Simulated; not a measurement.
# Sr: energies, forces and stress near the listed structure

Aim: see how energy, forces, stress and gap of Sr answer to swapped elements, distortions that keep the symmetry. Nothing is relaxed unless a step says so.

Computed with an electronic-structure code (DFT r2SCAN, scalar-relativistic, plane waves, PAW, unless a step's input says otherwise).

1 further run of the same task is left out (set aside as unsound or not needed).

**1. Starting point**

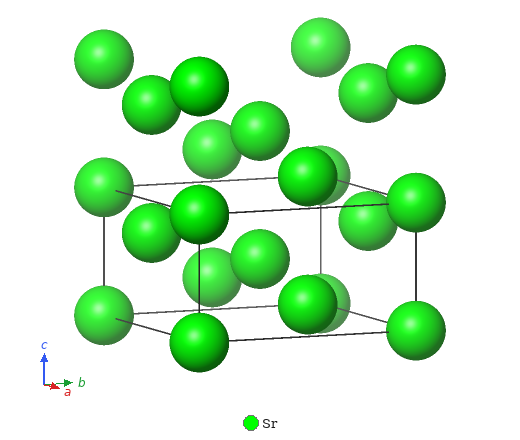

Start, viewed slightly off an axis; strontium green. 1×1×2 cells are drawn. Atoms on the faces are drawn again on the opposite ones. The cell drawn here is the conventional one.

As a file:

```cif
data_structure
_symmetry_space_group_name_H-M 'P 1'
_symmetry_Int_Tables_number 1
_cell_length_a 5.6177
_cell_length_b 5.6177
_cell_length_c 5.6177
_cell_angle_alpha 97.436
_cell_angle_beta 97.436
_cell_angle_gamma 137.832
_cell_volume 111.04
loop_
_atom_site_label
_atom_site_type_symbol
_atom_site_fract_x
_atom_site_fract_y
_atom_site_fract_z
_atom_site_occupancy
Sr1 Sr 0.75000 0.25000 0.50000 1
Sr2 Sr 0.00000 0.00000 0.00000 1
```

The structure comes from the Materials Project (structure only).

**2. A change within the space group**

Against the listed cell: strain xx, yy, zz, yz, xz, xy = -2.7, -2.7, -5.7, +0.0, +0.0, +0.0 %.

input.yaml

```yaml
crystal:
  lattice:
    - [-3.6074726382, 3.6074726382, 1.9063331888]
    - [3.6074726382, -3.6074726382, 1.9063331888]
    - [3.6074726382, 3.6074726382, -1.9063331888]
  atoms:
    - { symbol: Sr, position: [0.75, 0.25, 0.5] }
    - { symbol: Sr, position: [0.0, 0.0, 0.0] }
basis:
  ecutwfc: 500
kpoints:
  mp_grid: { grid: [12, 12, 12] }
hamiltonian:
  xc: r2scan
scf:
  occupations: { method: gaussian, width: 0.1 }
output:
  forces: true
  stress: true
  eigenvalues: true
```

The run is started by

```
$ dft run input.yaml --threads 1 --pin off --max-ram 2560MiB --backend cpu --events-out ev --progress --plain --runs-dir out
```

What it wrote, cut to the lines that bear on the results:

```text
Warning: RAYON_NUM_THREADS=1 ignored (pool sized by the plan → 1); use --threads N
[...]
Pseudopotentials: kind: paw
Pseudopotential: Sr, paw, valence charge 10, recommended cutoff 500 eV (meta_gga), Sr.paw
Functional definition: r2SCAN
[...]
Crystal: 2 atoms, lattice volume = 99.235 Å³
Basis set: ecut = 500 eV, 2467 PW (Γ), exchange–correlation on 160×160×160 points (64 copies of the dense FFT grid, shifted against one another)
Bands: 14, of which v1, the nominal top of the filled ones, is band 10 counted from 1 (9 counted from 0)
Symmetry: 16 space group operations
Space group: I41/amd (ITA 141), of the structure as read, at distance tolerance 4.6e-5 Å
k-points: 163 of 1728
[...]
SCF iter   1: F=—  HF=-7109.623365 eV  |F-HF|=—  |Δ(HF+E_count)|=         —  Δρ=3.53e-3  dr2=2.23e-2  dr2_τ=5.43e-3  ethr=1.77e-3  ⟨swp⟩=8.2  Hψ=17235  notcnv=0
[...]
SCF iter   8: F=-7109.700095 eV  HF=-7109.700095 eV  |F-HF|=5.44e-10  |Δ(HF+E_count)|=   1.67e-7  Δρ=4.10e-6  dr2=1.78e-8  dr2_τ=1.87e-9  ethr=5.00e-10  ⟨swp⟩=7.0  Hψ=12720  notcnv=0
[...]
SCF converged after 8 iterations
Free energy (F): -7109.700095 eV
[...]
E sigma→0 (E₀):  -7109.693750 eV
Entropy (-TS):   -0.012691 eV (-6.345 meV/atom)
Fermi energy:    5.652045 eV
[...]
--- Forces (eV/Å), atoms counted from 1 ---
  atom   1  Sr    -0.00000000    -0.00000000     0.00000000
  atom   2  Sr     0.00000000    -0.00000000     0.00000000
[...]
--- Stress (GPa, compression-positive) ---
        0.744992       0.000000      -0.000000
        0.000000       0.744992       0.000000
       -0.000000      -0.000000       1.705883
  P = ⅓ Tr σ = 1.0653 GPa (10.653 kbar)
--- Band table (eV; the first three rows and the last of 163) ---
  k-point 0: bands = ["-32.1690", "-32.1119", "-13.6808", "-13.6808", "-13.3882", "-13.3850", "-13.3651", "-13.3651", "1.9532", "5.1617", "6.6021", "7.0771", "7.7057", "8.7458"]
[...]
```

Wall time 57 s (1 thread of an x86-64 CPU, shared host); peak memory 0.82 GiB.

**3. A change within the space group**

What differs from the listed cell: strain xx, yy, zz, yz, xz, xy = +6.0, +6.0, +0.0, +0.0, +0.0, +0.0 %.

input.yaml: that of step 2 with these lines changed.

```diff
@@ -2,5 +2,5 @@
   lattice:
-    - [-3.6074726382, 3.6074726382, 1.9063331888]
-    - [3.6074726382, -3.6074726382, 1.9063331888]
-    - [3.6074726382, 3.6074726382, -1.9063331888]
+    - [-3.9301852533, 3.9301852533, 2.0216646087]
+    - [3.9301852533, -3.9301852533, 2.0216646087]
+    - [3.9301852533, 3.9301852533, -2.0216646087]
   atoms:
```

The run is started by

```
$ dft run input.yaml --threads 1 --pin off --max-ram 2560MiB --backend cpu --events-out ev --progress --plain --runs-dir out
```

What it wrote, cut to the lines that bear on the results:

```text
Warning: RAYON_NUM_THREADS=1 ignored (pool sized by the plan → 1); use --threads N
[...]
[... 3 set-up lines as earlier in the session ...]
[...]
Crystal: 2 atoms, lattice volume = 124.909 Å³
Basis set: ecut = 500 eV, 3155 PW (Γ), exchange–correlation on 180×180×180 points (64 copies of the dense FFT grid, shifted against one another)
Bands: 14, of which v1, the nominal top of the filled ones, is band 10 counted from 1 (9 counted from 0)
[... 1 set-up line as earlier in the session ...]
Space group: I41/amd (ITA 141), of the structure as read, at distance tolerance 5.0e-5 Å
k-points: 163 of 1728
[...]
SCF iter   1: F=—  HF=-7109.649422 eV  |F-HF|=—  |Δ(HF+E_count)|=         —  Δρ=3.14e-3  dr2=2.77e-2  dr2_τ=3.87e-3  ethr=1.77e-3  ⟨swp⟩=8.3  Hψ=17373  notcnv=0
[...]
SCF iter   7: F=-7109.686846 eV  HF=-7109.686846 eV  |F-HF|=3.44e-9  |Δ(HF+E_count)|=   5.69e-7  Δρ=3.32e-6  dr2=3.34e-8  dr2_τ=4.16e-10  ethr=5.00e-10  ⟨swp⟩=8.7  Hψ=14040  notcnv=0
[...]
SCF converged after 7 iterations
Free energy (F): -7109.686846 eV
[...]
E sigma→0 (E₀):  -7109.677714 eV
Entropy (-TS):   -0.018264 eV (-9.132 meV/atom)
Fermi energy:    4.163108 eV
[...]
--- Forces (eV/Å), atoms counted from 1 ---
  atom   1  Sr     0.00000000     0.00000000     0.00000000
  atom   2  Sr     0.00000000     0.00000000     0.00000000
[...]
--- Stress (GPa, compression-positive) ---
       -1.205899       0.000000       0.000000
        0.000000      -1.205899       0.000000
        0.000000       0.000000       0.130689
  P = ⅓ Tr σ = -0.7604 GPa (-7.604 kbar)
--- Band table (eV; the first three rows and the last of 163) ---
  k-point 0: bands = ["-34.1349", "-34.1153", "-15.5407", "-15.5407", "-15.3957", "-15.3957", "-15.3876", "-15.3864", "0.6549", "3.9677", "4.8062", "5.4542", "5.9409", "6.3180"]
[...]
```

Run time: 68 s. Hardware: 1 thread of an x86-64 CPU, shared host; peak memory 0.95 GiB.

**4. Changing settings: ecutrho_ratio 8**

input.yaml: that of step 3 with these lines changed.

```diff
@@ -10,2 +10,3 @@
   ecutwfc: 500
+  ecutrho_ratio: 8
 kpoints:
@@ -18,3 +19,3 @@
   forces: true
+  eigenvalues: true
   stress: true
-  eigenvalues: true
```

The run is started by

```
$ dft run input.yaml --threads 1 --pin off --max-ram 2560MiB --backend cpu --events-out ev --progress --plain --runs-dir out
```

What it wrote, cut to the lines that bear on the results:

```text
Warning: RAYON_NUM_THREADS=1 ignored (pool sized by the plan → 1); use --threads N
[...]
[... 3 set-up lines as earlier in the session ...]
[...]
Crystal: 2 atoms, lattice volume = 124.909 Å³
Basis set: ecut = 500 eV, 3155 PW (Γ), exchange–correlation on 256×256×256 points (64 copies of the dense FFT grid, shifted against one another)
Bands: 14, of which v1, the nominal top of the filled ones, is band 10 counted from 1 (9 counted from 0)
[... 2 set-up lines as earlier in the session ...]
k-points: 163 of 1728
[...]
SCF iter   1: F=—  HF=-7109.649409 eV  |F-HF|=—  |Δ(HF+E_count)|=         —  Δρ=3.14e-3  dr2=2.77e-2  dr2_τ=3.87e-3  ethr=1.77e-3  ⟨swp⟩=8.3  Hψ=17374  notcnv=0
[...]
SCF iter   7: F=-7109.686846 eV  HF=-7109.686846 eV  |F-HF|=3.96e-9  |Δ(HF+E_count)|=   5.77e-7  Δρ=3.27e-6  dr2=3.21e-8  dr2_τ=3.28e-10  ethr=5.00e-10  ⟨swp⟩=8.7  Hψ=14010  notcnv=0
[...]
SCF converged after 7 iterations
Free energy (F): -7109.686846 eV
[...]
E sigma→0 (E₀):  -7109.677714 eV
Entropy (-TS):   -0.018264 eV (-9.132 meV/atom)
Fermi energy:    4.163109 eV
[...]
--- Forces (eV/Å), atoms counted from 1 ---
  atom   1  Sr     0.00000000     0.00000000     0.00000000
  atom   2  Sr     0.00000000    -0.00000000     0.00000000
[...]
--- Stress (GPa, compression-positive) ---
       -1.205905       0.000000       0.000000
        0.000000      -1.205905       0.000000
        0.000000      -0.000000       0.130681
  P = ⅓ Tr σ = -0.7604 GPa (-7.604 kbar)
--- Band table (eV; the first three rows and the last of 163) ---
  k-point 0: bands = ["-34.1349", "-34.1153", "-15.5407", "-15.5407", "-15.3957", "-15.3957", "-15.3876", "-15.3864", "0.6549", "3.9677", "4.8062", "5.4542", "5.9409", "6.3180"]
[...]
```

Run time: 78 s. Hardware: 1 thread of an x86-64 CPU, shared host; peak memory 1.8 GiB.

| run | ending | energy change | pressure (GPa) | gap (eV) | force (eV/Å) | cycles | time |
| --- | --- | --- | --- | --- | --- | --- | --- |
| step 3 | converged | 0 | -0.8 | 0.00 | 0.00 | 7 | 68 s |
| variant | converged | 0.0 meV/atom | -0.8 | 0.00 | 0.00 | 7 | 78 s |

Changing the numerical grids hardly moves the energy: 0.0 meV/atom.

**5. A change within the space group**

What differs from the listed cell: strain xx, yy, zz, yz, xz, xy = -1.1, -1.1, +1.9, +0.0, +0.0, +0.0 %.

input.yaml: that of step 3 with these lines changed.

```diff
@@ -2,5 +2,5 @@
   lattice:
-    - [-3.9301852533, 3.9301852533, 2.0216646087]
-    - [3.9301852533, -3.9301852533, 2.0216646087]
-    - [3.9301852533, 3.9301852533, -2.0216646087]
+    - [-3.6666631799, 3.6666631799, 2.0598591739]
+    - [3.6666631799, -3.6666631799, 2.0598591739]
+    - [3.6666631799, 3.6666631799, -2.0598591739]
   atoms:
```

The run is started by

```
$ dft run input.yaml --threads 1 --pin off --max-ram 2560MiB --backend cpu --events-out ev --progress --plain --runs-dir out
```

What it wrote, cut to the lines that bear on the results:

```text
Warning: RAYON_NUM_THREADS=1 ignored (pool sized by the plan → 1); use --threads N
[...]
[... 3 set-up lines as earlier in the session ...]
[...]
Crystal: 2 atoms, lattice volume = 110.774 Å³
Basis set: ecut = 500 eV, 2811 PW (Γ), exchange–correlation on 180×180×180 points (64 copies of the dense FFT grid, shifted against one another)
Bands: 14, of which v1, the nominal top of the filled ones, is band 10 counted from 1 (9 counted from 0)
[... 1 set-up line as earlier in the session ...]
Space group: I41/amd (ITA 141), of the structure as read, at distance tolerance 4.8e-5 Å
k-points: 163 of 1728
[...]
SCF iter   1: F=—  HF=-7109.673297 eV  |F-HF|=—  |Δ(HF+E_count)|=         —  Δρ=3.24e-3  dr2=2.17e-2  dr2_τ=4.59e-3  ethr=1.77e-3  ⟨swp⟩=8.1  Hψ=17214  notcnv=0
[...]
SCF iter   8: F=-7109.732419 eV  HF=-7109.732419 eV  |F-HF|=6.35e-9  |Δ(HF+E_count)|=   1.02e-7  Δρ=2.66e-6  dr2=5.12e-9  dr2_τ=3.69e-9  ethr=5.00e-10  ⟨swp⟩=7.2  Hψ=13713  notcnv=0
[...]
SCF converged after 8 iterations
Free energy (F): -7109.732419 eV
[...]
E sigma→0 (E₀):  -7109.723488 eV
Entropy (-TS):   -0.017861 eV (-8.930 meV/atom)
Fermi energy:    4.883847 eV
[...]
--- Forces (eV/Å), atoms counted from 1 ---
  atom   1  Sr     0.00000000     0.00000000     0.00000000
  atom   2  Sr     0.00000000     0.00000000     0.00000000
[...]
--- Stress (GPa, compression-positive) ---
        0.395174       0.000000      -0.000000
        0.000000       0.395174       0.000000
       -0.000000       0.000000      -0.678544
  P = ⅓ Tr σ = 0.0373 GPa (0.373 kbar)
--- Band table (eV; the first three rows and the last of 163) ---
  k-point 0: bands = ["-33.1562", "-33.1130", "-14.6334", "-14.6334", "-14.4110", "-14.4067", "-14.3813", "-14.3813", "1.2930", "4.5646", "5.9332", "6.3522", "7.0361", "7.8345"]
[...]
```

Wall time 62 s (1 thread of an x86-64 CPU, shared host); peak memory 0.93 GiB.

**6. Substitution of an element, cell strained: Sr → Be, first probe**

The change: Be takes all sites of Sr, and lengths are scaled by 0.695 as a first guess of the size; strain xx, yy, zz, yz, xz, xy = -2.4, -2.4, -0.9, +0.0, +0.0, +0.0 %.

input.yaml

```yaml
crystal:
  lattice:
    - [-2.5159264049, 2.5159264049, 1.3928777257]
    - [2.5159264049, -2.5159264049, 1.3928777257]
    - [2.5159264049, 2.5159264049, -1.3928777257]
  atoms:
    - { symbol: Be, position: [0.75, 0.25, 0.5] }
    - { symbol: Be, position: [0.0, 0.0, 0.0] }
basis:
  ecutwfc: 500
kpoints:
  mp_grid: { grid: [8, 8, 8] }
hamiltonian:
  xc: r2scan
scf:
  occupations: { method: gaussian, width: 0.1 }
output:
  forces: true
  stress: true
  eigenvalues: true
```

The run is started by

```
$ dft run input.yaml --threads 1 --pin off --max-ram 2560MiB --backend cpu --events-out ev --progress --plain --runs-dir out
```

What it wrote, cut to the lines that bear on the results:

```text
Warning: RAYON_NUM_THREADS=1 ignored (pool sized by the plan → 1); use --threads N
[...]
[... 1 set-up line as earlier in the session ...]
Pseudopotential: Be, paw, valence charge 2, recommended cutoff 500 eV (meta_gga), Be.paw
[... 1 set-up line as earlier in the session ...]
[...]
Crystal: 2 atoms, lattice volume = 35.267 Å³
Basis set: ecut = 500 eV, 869 PW (Γ), exchange–correlation on 120×120×120 points (64 copies of the dense FFT grid, shifted against one another)
Bands: 6, of which v1, the nominal top of the filled ones, is band 2 counted from 1 (1 counted from 0)
[... 1 set-up line as earlier in the session ...]
Space group: I41/amd (ITA 141), of the structure as read, at distance tolerance 3.3e-5 Å
k-points: 59 of 512
[...]
SCF iter   1: F=—  HF=-183.447234 eV  |F-HF|=—  |Δ(HF+E_count)|=         —  Δρ=3.12e-3  dr2=4.36e-3  dr2_τ=9.11e-3  ethr=1.77e-3  ⟨swp⟩=5.2  Hψ=3401  notcnv=0
[...]
SCF iter   6: F=-183.460041 eV  HF=-183.460041 eV  |F-HF|=8.40e-10  |Δ(HF+E_count)|=   3.30e-7  Δρ=2.40e-6  dr2=2.54e-9  dr2_τ=1.36e-11  ethr=2.50e-9  ⟨swp⟩=2.8  Hψ=1275  notcnv=0
[...]
SCF converged after 6 iterations
Free energy (F): -183.460041 eV
[...]
E sigma→0 (E₀):  -183.457793 eV
Entropy (-TS):   -0.004497 eV (-2.249 meV/atom)
Fermi energy:    2.127974 eV
[...]
--- Forces (eV/Å), atoms counted from 1 ---
  atom   1  Be    -0.00000000     0.00000000    -0.00000000
  atom   2  Be     0.00000000     0.00000000     0.00000000
[...]
--- Stress (GPa, compression-positive) ---
      -16.869729      -0.000000      -0.000000
       -0.000000     -16.869729      -0.000000
       -0.000000       0.000000     -21.567942
  P = ⅓ Tr σ = -18.4358 GPa (-184.358 kbar)
--- Band table (eV; the first three rows and the last of 59) ---
  k-point 0: bands = ["-5.5886", "3.6043", "3.6043", "6.8883", "8.7115", "12.8347"]
[...]
```

Run time: 5.1 s. Hardware: 1 thread of an x86-64 CPU, shared host; peak memory 0.41 GiB.

**7. Substitution of an element, cell strained: Sr → Be**

input.yaml: that of step 6 with these lines changed.

```diff
@@ -11,3 +11,3 @@
 kpoints:
-  mp_grid: { grid: [8, 8, 8] }
+  mp_grid: { grid: [18, 18, 18] }
 hamiltonian:
@@ -20 +20,2 @@
   eigenvalues: true
+  populations: true
```

The run is started by

```
$ dft run input.yaml --threads 1 --pin off --max-ram 2560MiB --backend cpu --events-out ev --progress --plain --runs-dir out
```

What it wrote, cut to the lines that bear on the results:

```text
Warning: RAYON_NUM_THREADS=1 ignored (pool sized by the plan → 1); use --threads N
[...]
[... 3 set-up lines as earlier in the session ...]
[...]
Crystal: 2 atoms, lattice volume = 35.267 Å³
Basis set: ecut = 500 eV, 869 PW (Γ), exchange–correlation on 120×120×120 points (64 copies of the dense FFT grid, shifted against one another)
Bands: 6, of which v1, the nominal top of the filled ones, is band 2 counted from 1 (1 counted from 0)
[... 2 set-up lines as earlier in the session ...]
k-points: 480 of 5832
[...]
SCF iter   1: F=—  HF=-183.468627 eV  |F-HF|=—  |Δ(HF+E_count)|=         —  Δρ=3.16e-3  dr2=4.46e-3  dr2_τ=9.04e-3  ethr=1.77e-3  ⟨swp⟩=5.2  Hψ=27746  notcnv=0
[...]
SCF iter   6: F=-183.481150 eV  HF=-183.481150 eV  |F-HF|=1.45e-8  |Δ(HF+E_count)|=   3.32e-7  Δρ=8.51e-6  dr2=3.16e-8  dr2_τ=4.40e-11  ethr=2.50e-9  ⟨swp⟩=2.8  Hψ=10113  notcnv=0
[...]
SCF converged after 6 iterations
Free energy (F): -183.481150 eV
[...]
E sigma→0 (E₀):  -183.478965 eV
Entropy (-TS):   -0.004370 eV (-2.185 meV/atom)
Fermi energy:    2.186163 eV
[...]
--- Forces (eV/Å), atoms counted from 1 ---
  atom   1  Be    -0.00000000     0.00000000    -0.00000000
  atom   2  Be     0.00000000     0.00000000     0.00000000
[...]
--- Stress (GPa, compression-positive) ---
      -16.711875      -0.000000      -0.000000
       -0.000000     -16.711875       0.000000
       -0.000000       0.000000     -21.794253
  P = ⅓ Tr σ = -18.4060 GPa (-184.060 kbar)
--- Band table (eV; the first three rows and the last of 480) ---
  k-point 0: bands = ["-5.5878", "3.6039", "3.6039", "6.8889", "8.7133", "12.8350"]
[...]
--- Löwdin populations: 2 sites ---
  site symbol       q [e]
     0     Be      1.3967
     1     Be      1.3967
  spilling = 0.301638 (of n_electrons = 4.000000)
```

Run time: 33 s. Hardware: 1 thread of an x86-64 CPU, shared host; peak memory 0.56 GiB.

Per atom:

| atom | Löwdin electrons |
| --- | --- |
| Be1 | 1.40 |
| Be2 | 1.40 |

The Löwdin counts miss 1.21 of the 4 electrons, which the atomic orbitals do not span, so they are no charges.

**8. Changing settings: ecutwfc 25.7 Ry**

input.yaml: that of step 7 with these lines changed.

```diff
@@ -9,3 +9,3 @@
 basis:
-  ecutwfc: 500
+  ecutwfc: "25.7 Ry"
 kpoints:
@@ -18,4 +18,3 @@
   forces: true
+  eigenvalues: true
   stress: true
-  eigenvalues: true
-  populations: true
```

The run is started by

```
$ dft run input.yaml --threads 1 --pin off --max-ram 2560MiB --backend cpu --events-out ev --progress --plain --runs-dir out
```

What it wrote, cut to the lines that bear on the results:

```text
Warning: basis.ecutwfc = 349.6663132609458 eV is below the records' recommended 500 eV, and the density's cutoff is lower with it unless basis.ecutrho_ratio is high enough to keep the records' density cutoff: compare with a run at a higher cutoff
Warning: RAYON_NUM_THREADS=1 ignored (pool sized by the plan → 1); use --threads N
[...]
[... 3 set-up lines as earlier in the session ...]
[...]
Crystal: 2 atoms, lattice volume = 35.267 Å³
Basis set: ecut = 349.6663132609458 eV, 533 PW (Γ), exchange–correlation on 96×96×96 points (64 copies of the dense FFT grid, shifted against one another)
Bands: 6, of which v1, the nominal top of the filled ones, is band 2 counted from 1 (1 counted from 0)
[... 2 set-up lines as earlier in the session ...]
k-points: 480 of 5832
[...]
SCF iter   1: F=—  HF=-183.466708 eV  |F-HF|=—  |Δ(HF+E_count)|=         —  Δρ=3.18e-3  dr2=4.48e-3  dr2_τ=8.95e-3  ethr=1.77e-3  ⟨swp⟩=5.6  Hψ=27396  notcnv=0
[...]
SCF iter   6: F=-183.479254 eV  HF=-183.479254 eV  |F-HF|=1.64e-8  |Δ(HF+E_count)|=   3.24e-7  Δρ=9.25e-6  dr2=3.76e-8  dr2_τ=5.58e-11  ethr=2.50e-9  ⟨swp⟩=2.7  Hψ=10062  notcnv=0
[...]
SCF converged after 6 iterations
Free energy (F): -183.479254 eV
[...]
E sigma→0 (E₀):  -183.477069 eV
Entropy (-TS):   -0.004370 eV (-2.185 meV/atom)
Fermi energy:    2.186496 eV
[...]
--- Forces (eV/Å), atoms counted from 1 ---
  atom   1  Be    -0.00000000     0.00000000    -0.00000000
  atom   2  Be     0.00000000     0.00000000     0.00000000
[...]
--- Stress (GPa, compression-positive) ---
      -16.703459      -0.000000      -0.000000
       -0.000000     -16.703459       0.000000
       -0.000000       0.000000     -21.787197
  P = ⅓ Tr σ = -18.3980 GPa (-183.980 kbar)
--- Band table (eV; the first three rows and the last of 480) ---
  k-point 0: bands = ["-5.5876", "3.6039", "3.6039", "6.8896", "8.7138", "12.8364"]
[...]
```

It took 17 s on 1 thread of an x86-64 CPU, shared host; peak memory 0.44 GiB.

| run | ending | energy change | pressure (GPa) | gap (eV) | force (eV/Å) | cycles | time |
| --- | --- | --- | --- | --- | --- | --- | --- |
| step 7 | converged | 0 | -18.4 | 0.00 | 0.00 | 6 | 33 s |
| variant | converged | +0.9 meV/atom | -18.4 | 0.00 | 0.00 | 6 | 17 s |

Changing the cutoff moves the energy by +0.9 meV/atom. The lower cutoff gives the higher energy: the smaller basis describes the state less well. The log warns that the cutoff is under what these potentials recommend, so the shift is basis error. Cost: 17 s against 33 s.

**9. All points side by side**

| step | case | energy (meV/atom) | pressure (GPa) | largest force (eV/Å) | gap on the mesh (eV) |
| --- | --- | --- | --- | --- | --- |
| 2 | a change within the space group | +0.0 | 1.1 | 0.00 | 0.00 |
| 3 | a change within the space group | +8.0 | -0.8 | 0.00 | 0.00 |
| 5 | a change within the space group | -14.9 | 0.0 | 0.00 | 0.00 |
| 7 | substitution of an element, cell strained: Sr → Be | n/a | -18.4 | 0.00 | 0.00 |

Energies are counted from step 2, with the smearing taken to zero. Other atoms or functionals have another zero of energy (n/a). A gap of 0.00 means none on the mesh at this level.

What this shows: The distorted cells of the listed formula and level show no gap on the mesh.
